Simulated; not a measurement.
Geometry relaxation, with input and output: Ti₆CO₁₃ (part 1 of 6)

The run: geometry relaxation of Ti₆CO₁₃ (slab, 20 atoms in the cell). Method and program: DFT PBE, scalar-relativistic, plane waves, PAW, no spin polarisation.

The structure derives from an entry of the Crystallography Open Database. The input holds or restrains some coordinates. Forces given for the steps count only the free coordinates.

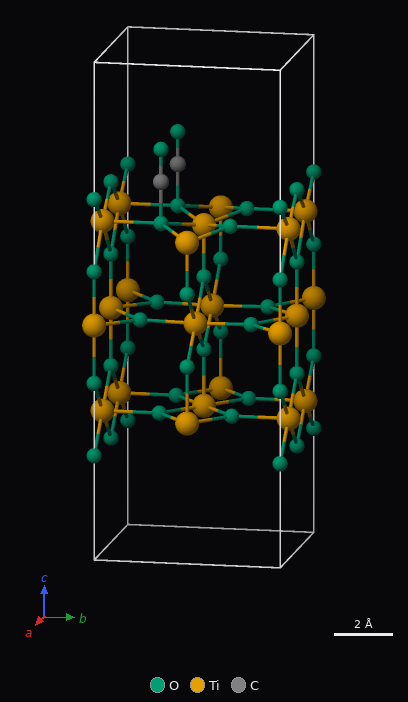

The starting structure (ball-and-stick view of the 2 × 1 repeat of the cell, with the vacuum cut short, seen slightly off an axis). An atom can appear more than once, as a periodic image.

Input file
```yaml
crystal:
  lattice:
    - [2.9638820257, 0.0, 0.0]
    - [0.0, 6.5665824923, 0.0]
    - [0.0, 0.0, 29.2758653182]
  atoms:
    - { symbol: O, position: [0.0, 0.0, 0.2903415461] }
    - { symbol: Ti, position: [0.0, 0.5, 0.3340513186] }
    - { symbol: Ti, position: [0.5, 0.0, 0.3340513186] }
    - { symbol: O, position: [0.5, 0.3051282514, 0.3340513186] }
    - { symbol: O, position: [0.5, 0.6948717486, 0.3340513186] }
    - { symbol: O, position: [0.0, 0.0, 0.3777610912] }
    - { symbol: O, position: [0.0, 0.5, 0.4024916469] }
    - { symbol: Ti, position: [0.0, 0.0, 0.4477853671] }
    - { symbol: Ti, position: [0.5, 0.5, 0.4444219682] }
    - { symbol: O, position: [0.5, 0.7981521495, 0.445818007] }
    - { symbol: O, position: [0.5, 0.2018478505, 0.445818007] }
    - { symbol: O, position: [0.0, 0.5, 0.4901194049] }
    - { symbol: O, position: [0.0, 0.0, 0.5128063045] }
    - { symbol: Ti, position: [0.0, 0.5, 0.5527323568] }
    - { symbol: Ti, position: [0.5, 0.0, 0.5634514999] }
    - { symbol: O, position: [0.5, 0.3139825592, 0.5636284844] }
    - { symbol: O, position: [0.5, 0.6860174408, 0.5636284844] }
    - { symbol: O, position: [0.0, 0.0, 0.6002347265] }
    - { symbol: C, position: [0.5, 0.3139825592, 0.6138978581] }
    - { symbol: O, position: [0.5, 0.3139825592, 0.6531793614] }
basis:
  ecutwfc: 420
kpoints:
  mp_grid: { grid: [9, 4, 1] }
hamiltonian:
  xc: pbe
scf:
  occupations: { method: gaussian, width: 0.05 }
output:
  forces: true
  eigenvalues: true
  write_density: true
  write_potential: true
  elf: true
  volumetric_format: npy
relax:
  adjacent_minimum: "off"
  f_tol: 0.03
  max_steps: 70
  constraints: [{ sites: [0, 1, 2, 3, 4, 5, 6] }]
efield:
  axis: 3
  dipole_correction: true
```

Hardware: 4 threads of Intel Xeon @ 2.50GHz (Skylake/Cascade Lake), 189 GiB of memory available, shared host.

Run as:
```bash
dft run input.yaml --threads 4 --pin off --max-ram 10240MiB --backend cpu --events-out ev --progress --plain --runs-dir out
```

What the program printed
```
Engine: dft, x86_64-unknown-linux-gnu
Pseudopotentials: kind: paw
Pseudopotential: O, paw, valence charge 6, recommended cutoff 420 eV (normal), O.paw
Pseudopotential: Ti, paw, valence charge 12, recommended cutoff 420 eV (normal), Ti.paw
Pseudopotential: C, paw, valence charge 4, recommended cutoff 420 eV (normal), C.paw
Functional definition: PBE
  parameter kappa = 0.804
  parameter beta = 0.06672455060314922
  exchange = pbe_x(kappa = kappa, mu = beta*pi^2/3)
  correlation = pbe_c(beta = beta)
Crystal: 20 atoms, lattice volume = 569.784 Å³
Basis set: ecut = 420 eV, 11009 PW (Γ), exchange–correlation on 40×90×400 points (8 copies of the dense FFT grid, shifted against one another)
Bands: 97, of which v1, the nominal top of the filled ones, is band 77 counted from 1 (76 counted from 0)
Symmetry: 2 space group operations
Space group: Pm (ITA 6), of the structure as read, at distance tolerance 8.3e-5 Å
k-points: 15 of 36 (time reversal used)
Non-local potential: O, projectors of the file, l = 0: 2, l = 1: 2, l = 2: 1
Non-local potential: Ti, projectors of the file, l = 0: 3, l = 1: 2, l = 2: 3, l = 3: 1
Non-local potential: C, projectors of the file, l = 0: 2, l = 1: 2, l = 2: 1
PAW form: soft (Blöchl's): semilocal exchange-correlation on the pseudo side does not see the compensation charge
PAW one-centre angular grid: O, 110 points (default); XC on 64 Gauss nodes
PAW one-centre angular grid: Ti, 590 points (default); XC on 64 Gauss nodes
PAW one-centre angular grid: C, 110 points (default); XC on 64 Gauss nodes
Initial density: superposition of atomic densities (neutral atoms: chi_scale 0, normalization atom), corrected by the library's trained network
Initial wavefunctions: pseudopotential atomic-orbital guess
Functional: x = pbe(κ = 0.804, μ = 0.2195149727645171), c = pbe(β = 0.06672455060314922)
SCF iter   1: F=—  HF=-22641.467516 eV  |F-HF|=—  |Δ(HF+E_count)|=         —  Δρ=9.73e-3  dr2=1.74e0  ethr=1.77e-3  p=0.144 e·Å  D=4.56e-2 V/Å  ΔV_dip=-1.33 eV  dr2_dipole=1.66e-1  V_vac-E_F(+/−)=4.73/6.07 eV  ⟨swp⟩=6.6  Hψ=6258  notcnv=0  defer=12
efield: sawtooth ramp at fractional position 0.9218 (placed from the atoms, in the widest stretch of the axis that holds none; the zero of the levels goes with the place), width 0.1000; the density the first Hamiltonian is built on has a dipole p = 0.144 e·Å; the dipole correction subtracts the counter field D = 4.56e-2 V/Å, which shifts the + side's vacuum level by -1.33 eV against the − side's; the planar-averaged density in the ramp window peaks in size at 4.5e-6 e/Å³
preconditioner: auto → LDOS  [metal: Δε(μ)=0.012 eV  Ē_g=9.824 eV  σ=0.050 eV  W_gap=0.14  n_scr=86 (ndim 8)  ℏωp=16.0 eV  f_vac=0.608  D(μ)=7.57/eV (n_scr^D=36)  β→1.0]
SCF iter   2: F=—  HF=-22642.083179 eV  |F-HF|=—  |Δ(HF+E_count)|=   6.16e-1  Δρ=4.76e-2  dr2=7.18e1  ethr=1.13e-3  p=0.242 e·Å  D=7.70e-2 V/Å  ΔV_dip=-2.25 eV  dr2_dipole=2.55e1  V_vac-E_F(+/−)=4.83/7.08 eV  ⟨swp⟩=2.4  Hψ=2591  notcnv=0  defer=196  recentre
SCF iter   3: F=—  HF=-22641.401462 eV  |F-HF|=—  |Δ(HF+E_count)|=   6.82e-1  Δρ=7.83e-3  dr2=1.25e0  ethr=1.13e-3  p=0.131 e·Å  D=4.17e-2 V/Å  ΔV_dip=-1.22 eV  dr2_dipole=1.27e-1  V_vac-E_F(+/−)=4.84/6.06 eV  ⟨swp⟩=2.0  Hψ=2404  notcnv=0  defer=32
SCF iter   4: F=—  HF=-22641.338420 eV  |F-HF|=—  |Δ(HF+E_count)|=   6.30e-2  Δρ=6.15e-3  dr2=5.83e-1  ethr=8.14e-4  p=0.138 e·Å  D=4.39e-2 V/Å  ΔV_dip=-1.28 eV  dr2_dipole=1.19e-1  V_vac-E_F(+/−)=4.98/6.27 eV  ⟨swp⟩=1.9  Hψ=1753  notcnv=0  defer=171
SCF iter   5: F=—  HF=-22641.294767 eV  |F-HF|=—  |Δ(HF+E_count)|=   4.37e-2  Δρ=3.76e-3  dr2=1.87e-1  ethr=3.79e-4  p=0.120 e·Å  D=3.81e-2 V/Å  ΔV_dip=-1.11 eV  dr2_dipole=3.09e-2  V_vac-E_F(+/−)=5.22/6.34 eV  ⟨swp⟩=2.1  Hψ=1919  notcnv=0  defer=183
SCF iter   6: F=—  HF=-22641.291398 eV  |F-HF|=—  |Δ(HF+E_count)|=   3.37e-3  Δρ=3.46e-3  dr2=1.58e-1  ethr=1.21e-4  p=0.123 e·Å  D=3.91e-2 V/Å  ΔV_dip=-1.15 eV  dr2_dipole=4.30e-2  V_vac-E_F(+/−)=5.22/6.37 eV  ⟨swp⟩=2.1  Hψ=1806  notcnv=0  defer=182
SCF iter   7: F=—  HF=-22641.286639 eV  |F-HF|=—  |Δ(HF+E_count)|=   4.76e-3  Δρ=1.92e-3  dr2=9.06e-2  ethr=1.03e-4  p=0.120 e·Å  D=3.80e-2 V/Å  ΔV_dip=-1.11 eV  dr2_dipole=3.05e-2  V_vac-E_F(+/−)=5.24/6.35 eV  ⟨swp⟩=2.0  Hψ=1392  notcnv=0  defer=182
SCF iter   8: F=—  HF=-22641.284143 eV  |F-HF|=—  |Δ(HF+E_count)|=   2.50e-3  Δρ=1.88e-3  dr2=7.31e-2  ethr=5.89e-5  p=0.111 e·Å  D=3.54e-2 V/Å  ΔV_dip=-1.03 eV  dr2_dipole=1.57e-2  V_vac-E_F(+/−)=5.28/6.32 eV  ⟨swp⟩=1.9  Hψ=1327  notcnv=0  defer=182
SCF iter   9: F=—  HF=-22641.281329 eV  |F-HF|=—  |Δ(HF+E_count)|=   2.81e-3  Δρ=1.43e-3  dr2=4.35e-2  ethr=4.75e-5  p=0.104 e·Å  D=3.31e-2 V/Å  ΔV_dip=-0.97 eV  dr2_dipole=8.60e-3  V_vac-E_F(+/−)=5.28/6.25 eV  ⟨swp⟩=1.9  Hψ=1524  notcnv=0  defer=182
SCF iter  10: F=—  HF=-22641.278144 eV  |F-HF|=—  |Δ(HF+E_count)|=   3.18e-3  Δρ=8.72e-4  dr2=1.20e-2  ethr=2.82e-5  p=0.090 e·Å  D=2.87e-2 V/Å  ΔV_dip=-0.84 eV  dr2_dipole=6.26e-4  V_vac-E_F(+/−)=5.30/6.13 eV  ⟨swp⟩=2.0  Hψ=1647  notcnv=0  defer=182
SCF iter  11: F=—  HF=-22641.276779 eV  |F-HF|=—  |Δ(HF+E_count)|=   1.37e-3  Δρ=5.26e-4  dr2=3.35e-3  ethr=7.78e-6  p=0.085 e·Å  D=2.70e-2 V/Å  ΔV_dip=-0.79 eV  dr2_dipole=8.36e-5  V_vac-E_F(+/−)=5.29/6.08 eV  ⟨swp⟩=1.7  Hψ=1879  notcnv=0  defer=182
SCF iter  12: F=—  HF=-22641.276788 eV  |F-HF|=—  |Δ(HF+E_count)|=   9.33e-6  Δρ=3.68e-4  dr2=1.45e-3  ethr=2.18e-6  p=0.086 e·Å  D=2.72e-2 V/Å  ΔV_dip=-0.80 eV  dr2_dipole=8.10e-6  V_vac-E_F(+/−)=5.29/6.08 eV  ⟨swp⟩=2.0  Hψ=1625  notcnv=0  defer=182
SCF iter  13: F=—  HF=-22641.276839 eV  |F-HF|=—  |Δ(HF+E_count)|=   5.07e-5  Δρ=2.46e-4  dr2=5.89e-4  ethr=9.38e-7  p=0.086 e·Å  D=2.73e-2 V/Å  ΔV_dip=-0.80 eV  dr2_dipole=9.76e-6  V_vac-E_F(+/−)=5.29/6.08 eV  ⟨swp⟩=2.0  Hψ=1521  notcnv=0  defer=182
SCF iter  14: F=—  HF=-22641.276834 eV  |F-HF|=—  |Δ(HF+E_count)|=   5.48e-6  Δρ=1.48e-4  dr2=2.07e-4  ethr=3.82e-7  p=0.086 e·Å  D=2.73e-2 V/Å  ΔV_dip=-0.80 eV  dr2_dipole=1.94e-6  V_vac-E_F(+/−)=5.28/6.08 eV  ⟨swp⟩=2.0  Hψ=1854  notcnv=0  defer=182
SCF iter  15: F=—  HF=-22641.276847 eV  |F-HF|=—  |Δ(HF+E_count)|=   1.36e-5  Δρ=1.07e-4  dr2=1.10e-4  ethr=1.34e-7  p=0.086 e·Å  D=2.72e-2 V/Å  ΔV_dip=-0.80 eV  dr2_dipole=3.53e-6  V_vac-E_F(+/−)=5.28/6.08 eV  ⟨swp⟩=2.0  Hψ=1743  notcnv=0  defer=182
SCF iter  16: F=—  HF=-22641.276856 eV  |F-HF|=—  |Δ(HF+E_count)|=   9.08e-6  Δρ=6.98e-5  dr2=5.64e-5  ethr=7.13e-8  p=0.086 e·Å  D=2.73e-2 V/Å  ΔV_dip=-0.80 eV  dr2_dipole=2.61e-7  V_vac-E_F(+/−)=5.28/6.08 eV  ⟨swp⟩=2.0  Hψ=1693  notcnv=0  defer=182
SCF iter  17: F=—  HF=-22641.276867 eV  |F-HF|=—  |Δ(HF+E_count)|=   1.06e-5  Δρ=5.95e-5  dr2=4.09e-5  ethr=3.66e-8  p=0.086 e·Å  D=2.73e-2 V/Å  ΔV_dip=-0.80 eV  dr2_dipole=1.08e-9  V_vac-E_F(+/−)=5.28/6.08 eV  ⟨swp⟩=2.0  Hψ=1607  notcnv=0  defer=182
SCF iter  18: F=-22641.276858 eV  HF=-22641.276869 eV  |F-HF|=1.06e-5  |Δ(HF+E_count)|=   2.00e-6  Δρ=4.06e-5  dr2=2.03e-5  ethr=1.46e-8  p=0.086 e·Å  D=2.73e-2 V/Å  ΔV_dip=-0.80 eV  dr2_dipole=7.59e-8  V_vac-E_F(+/−)=5.28/6.08 eV  ⟨swp⟩=19.7  Hψ=13733  notcnv=0
SCF 1 converged in 18 iterations: F = -22641.276858 eV  dr2 = 2.03e-5
  greatest PAW one-centre occupation: 0.999 electrons in one spin orbital (limit 2), on the Ti atom at site 7 (counted from 0), in its partial waves of l = 0
relax step   1: F+E_penalty+E_count = -22641.27685831 eV  Δ(F+E_penalty+E_count) = +0.000e0 eV  max|allowed force component| = 4.370e0 eV/Å  Δτ_max = 0.0000 Å  (18 SCF iters, dr2 threshold 2.25e-5 eV, accepted)
Initial density: handed on by an earlier stage of this run
Initial wavefunctions: those handed on with the density
iter 1 solved again at ethr=9.49e-4 eV; its pass at ethr=3.10e-3 eV (dr2=1.46e0 eV) is discarded
SCF iter   1: F=—  HF=-22642.382559 eV  |F-HF|=—  |Δ(HF+E_count)|=         —  Δρ=1.29e-2  dr2=1.47e0  ethr=9.49e-4  p=0.086 e·Å  D=2.73e-2 V/Å  ΔV_dip=-0.80 eV  dr2_dipole=1.84e-1  V_vac-E_F(+/−)=5.25/6.05 eV  ⟨swp⟩=1.9  Hψ=5423  notcnv=0  defer=118
efield: sawtooth ramp at fractional position 0.9218 (handed on by an earlier solve), width 0.1000; the density the first Hamiltonian is built on has a dipole p = 0.086 e·Å; the dipole correction subtracts the counter field D = 2.73e-2 V/Å, which shifts the + side's vacuum level by -0.80 eV against the − side's; the planar-averaged density in the ramp window peaks in size at 8.6e-7 e/Å³
preconditioner: auto → Resta (q_TF=auto, 2.194 Å⁻¹)  ε∞=3.7  [insulator: Δε(μ)=0.193 eV  Ē_g=9.836 eV  σ=0.050 eV  W_gap=0.99  n_scr=86 (ndim 8)  ℏωp=16.0 eV  f_vac=0.607  D(μ)=0.10/eV (n_scr^D=0)  ε∞_Penn≈3.7  vacuum switching on, ρ_ref=7.0e-3 e/Å³]
SCF iter   2: F=—  HF=-22643.208598 eV  |F-HF|=—  |Δ(HF+E_count)|=   8.26e-1  Δρ=3.23e-2  dr2=4.71e1  ethr=9.49e-4  p=-0.089 e·Å  D=-2.82e-2 V/Å  ΔV_dip=0.83 eV  dr2_dipole=1.74e1  V_vac-E_F(+/−)=6.36/5.54 eV  ⟨swp⟩=3.8  Hψ=3640  notcnv=0  defer=153  recentre
preconditioner: auto → LDOS  [metal: Δε(μ)=0.005 eV  Ē_g=9.695 eV  σ=0.050 eV  W_gap=0.06  n_scr=86 (ndim 8)  ℏωp=16.0 eV  f_vac=0.607  D(μ)=12.35/eV (n_scr^D=62)  β→1.0]
SCF iter   3: F=—  HF=-22642.279257 eV  |F-HF|=—  |Δ(HF+E_count)|=   9.29e-1  Δρ=9.88e-3  dr2=8.08e-1  ethr=9.49e-4  p=0.075 e·Å  D=2.38e-2 V/Å  ΔV_dip=-0.70 eV  dr2_dipole=9.18e-2  V_vac-E_F(+/−)=5.32/6.02 eV  ⟨swp⟩=2.5  Hψ=2794  notcnv=0  defer=132
SCF iter   4: F=—  HF=-22642.211299 eV  |F-HF|=—  |Δ(HF+E_count)|=   6.80e-2  Δρ=6.62e-3  dr2=2.50e-1  ethr=5.25e-4  p=0.058 e·Å  D=1.83e-2 V/Å  ΔV_dip=-0.54 eV  dr2_dipole=5.56e-3  V_vac-E_F(+/−)=5.41/5.95 eV  ⟨swp⟩=1.2  Hψ=1683  notcnv=0  defer=152
SCF iter   5: F=—  HF=-22642.180836 eV  |F-HF|=—  |Δ(HF+E_count)|=   3.05e-2  Δρ=4.18e-3  dr2=4.89e-1  ethr=1.63e-4  p=0.040 e·Å  D=1.27e-2 V/Å  ΔV_dip=-0.37 eV  dr2_dipole=1.50e-1  V_vac-E_F(+/−)=5.53/5.90 eV  ⟨swp⟩=2.3  Hψ=2180  notcnv=0  defer=168  recentre
SCF iter   6: F=—  HF=-22642.171957 eV  |F-HF|=—  |Δ(HF+E_count)|=   8.88e-3  Δρ=2.33e-3  dr2=5.45e-2  ethr=1.63e-4  p=0.046 e·Å  D=1.46e-2 V/Å  ΔV_dip=-0.43 eV  dr2_dipole=3.93e-3  V_vac-E_F(+/−)=5.45/5.88 eV  ⟨swp⟩=2.0  Hψ=1700  notcnv=0  defer=169
SCF iter   7: F=—  HF=-22642.167695 eV  |F-HF|=—  |Δ(HF+E_count)|=   4.26e-3  Δρ=1.14e-3  dr2=1.90e-2  ethr=3.54e-5  p=0.051 e·Å  D=1.63e-2 V/Å  ΔV_dip=-0.48 eV  dr2_dipole=8.98e-4  V_vac-E_F(+/−)=5.45/5.93 eV  ⟨swp⟩=2.2  Hψ=2026  notcnv=0  defer=169
SCF iter   8: F=—  HF=-22642.167243 eV  |F-HF|=—  |Δ(HF+E_count)|=   4.52e-4  Δρ=7.69e-4  dr2=1.31e-2  ethr=1.23e-5  p=0.049 e·Å  D=1.57e-2 V/Å  ΔV_dip=-0.46 eV  dr2_dipole=3.18e-3  V_vac-E_F(+/−)=5.46/5.92 eV  ⟨swp⟩=2.0  Hψ=1551  notcnv=0  defer=169
SCF iter   9: F=—  HF=-22642.166992 eV  |F-HF|=—  |Δ(HF+E_count)|=   2.51e-4  Δρ=5.48e-4  dr2=1.90e-3  ethr=8.48e-6  p=0.053 e·Å  D=1.67e-2 V/Å  ΔV_dip=-0.49 eV  dr2_dipole=2.93e-6  V_vac-E_F(+/−)=5.47/5.96 eV  ⟨swp⟩=2.0  Hψ=1699  notcnv=0  defer=170
SCF iter  10: F=—  HF=-22642.166795 eV  |F-HF|=—  |Δ(HF+E_count)|=   1.97e-4  Δρ=2.67e-4  dr2=6.91e-4  ethr=1.23e-6  p=0.053 e·Å  D=1.68e-2 V/Å  ΔV_dip=-0.49 eV  dr2_dipole=2.49e-6  V_vac-E_F(+/−)=5.46/5.95 eV  ⟨swp⟩=2.0  Hψ=2103  notcnv=0  defer=171
SCF iter  11: F=—  HF=-22642.166757 eV  |F-HF|=—  |Δ(HF+E_count)|=   3.79e-5  Δρ=1.37e-4  dr2=1.77e-4  ethr=4.49e-7  p=0.053 e·Å  D=1.68e-2 V/Å  ΔV_dip=-0.49 eV  dr2_dipole=6.85e-7  V_vac-E_F(+/−)=5.46/5.95 eV  ⟨swp⟩=2.2  Hψ=1908  notcnv=0  defer=171
SCF iter  12: F=—  HF=-22642.166790 eV  |F-HF|=—  |Δ(HF+E_count)|=   3.32e-5  Δρ=1.28e-4  dr2=1.19e-4  ethr=1.15e-7  p=0.053 e·Å  D=1.67e-2 V/Å  ΔV_dip=-0.49 eV  dr2_dipole=4.83e-6  V_vac-E_F(+/−)=5.47/5.96 eV  ⟨swp⟩=2.1  Hψ=1874  notcnv=0  defer=171
SCF iter  13: F=-22642.166774 eV  HF=-22642.166784 eV  |F-HF|=9.93e-6  |Δ(HF+E_count)|=   6.02e-6  Δρ=6.04e-5  dr2=3.02e-5  ethr=6.49e-8  p=0.053 e·Å  D=1.68e-2 V/Å  ΔV_dip=-0.49 eV  dr2_dipole=2.87e-6  V_vac-E_F(+/−)=5.47/5.96 eV  ⟨swp⟩=21.5  Hψ=14740  notcnv=0
SCF 2 converged in 13 iterations: F = -22642.166774 eV  dr2 = 3.02e-5
[... from here on the iterations of each SCF are left out, up to the last one ...]
relax step   2: F+E_penalty+E_count = -22642.16677425 eV  Δ(F+E_penalty+E_count) = -8.899e-1 eV  max|allowed force component| = 2.515e0 eV/Å  Δτ_max = 0.1915 Å  (13 SCF iters, dr2 threshold 1.00e-4 eV, accepted)
[... from here on the SCF iterations and repeated set-up lines of each step are left out, up to the last step ...]
SCF 3 converged in 13 iterations: F = -22642.820944 eV  dr2 = 4.29e-5
relax step   3: F+E_penalty+E_count = -22642.82094444 eV  Δ(F+E_penalty+E_count) = -6.542e-1 eV  max|allowed force component| = 1.915e0 eV/Å  Δτ_max = 0.1937 Å  (13 SCF iters, dr2 threshold 1.00e-4 eV, accepted)
SCF 4 converged in 10 iterations: F = -22643.161034 eV  dr2 = 4.70e-5
relax step   4: F+E_penalty+E_count = -22643.16103396 eV  Δ(F+E_penalty+E_count) = -3.401e-1 eV  max|allowed force component| = 2.830e0 eV/Å  Δτ_max = 0.1762 Å  (10 SCF iters, dr2 threshold 1.00e-4 eV, accepted)
SCF 5 converged in 12 iterations: F = -22643.558997 eV  dr2 = 6.97e-5
relax step   5: F+E_penalty+E_count = -22643.55899743 eV  Δ(F+E_penalty+E_count) = -3.980e-1 eV  max|allowed force component| = 1.118e0 eV/Å  Δτ_max = 0.2000 Å  (12 SCF iters, dr2 threshold 1.00e-4 eV, accepted)
SCF 6 converged in 11 iterations: F = -22643.860392 eV  dr2 = 3.28e-5
relax step   6: F+E_penalty+E_count = -22643.86039190 eV  Δ(F+E_penalty+E_count) = -3.014e-1 eV  max|allowed force component| = 8.646e-1 eV/Å  Δτ_max = 0.1960 Å  (11 SCF iters, dr2 threshold 1.00e-4 eV, accepted)
SCF 7 converged in 7 iterations: F = -22644.031809 eV  dr2 = 3.03e-5
```
